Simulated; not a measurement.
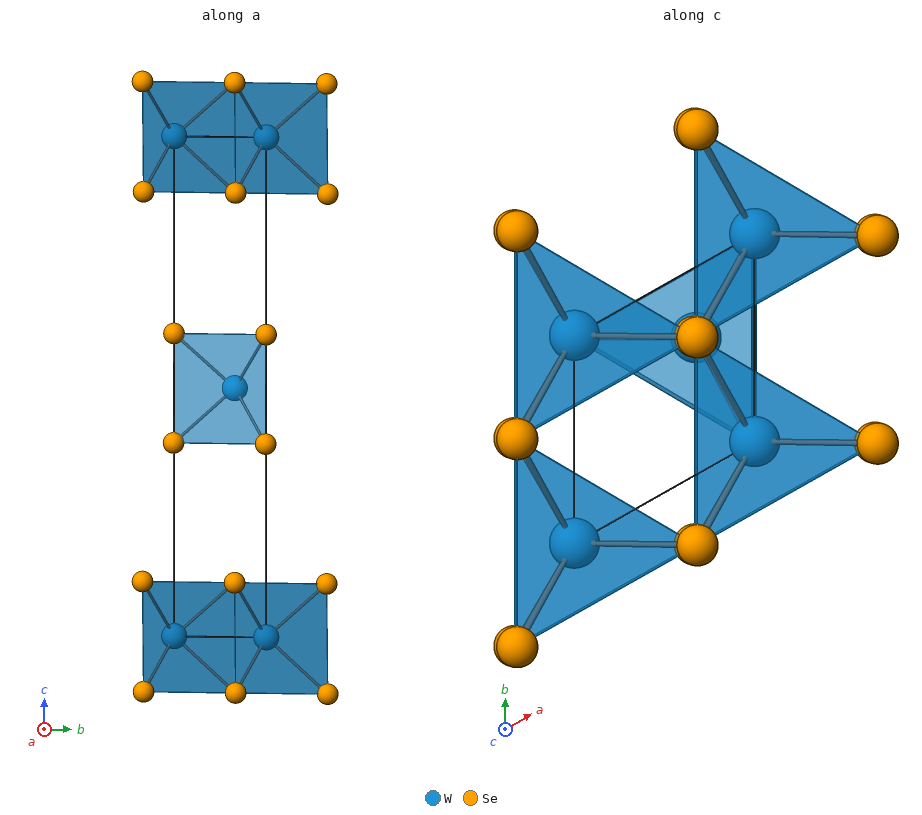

The figure gives a polyhedral picture of the atoms, viewed along the a axis and along the c axis. One unit cell is outlined, and atoms on its boundary appear in each equivalent place. Some neighbours outside the box are added.

WSe2, a = 3.36 Å, b = 3.37 Å, c = 15.95 Å, α = 89.11°, β = 86.86°, γ = 60.56°.

Results below were computed with DFT PBE, scalar-relativistic, plane waves, PAW; the settings were cutoff 420 eV, k-points about 0.20 Å⁻¹ apart, Gaussian smearing of 0.05 eV, no spin polarisation.

**What does the calculation say: metal or gapped?**

A semiconductor at this level, with a gap of 1.25 eV on the k-mesh (the true edges may lie between mesh points, so the gap can be somewhat smaller).

**State the hydrostatic pressure.**

The computed pressure is -6.6 GPa (stretched: it would shrink). The stress isn't hydrostatic: its largest component is 9.1 GPa.

The structure was taken from a structure as deposited in the Crystallography Open Database. The cell was then strained or its atoms displaced on purpose. It was run through an electronic-structure code as a DFT input.

At this level of theory the run's own cell isn't at rest (stretched, at -7 GPa and forces up to 1.6 eV/Å), so its distances can differ from those at equilibrium, the more so the softer the solid.

Cost: the PBE single point behind this (6 atoms in its input) took 3.3 min of wall time on one thread of Intel Xeon at 2.5 GHz (Skylake/Cascade Lake), with a peak memory of 1 GiB. The command was `dft run input.yaml --threads 1 --pin off --max-ram 2560MiB --backend cpu --events-out ev --progress --plain --runs-dir out`. The host was shared, and the program was a development build.
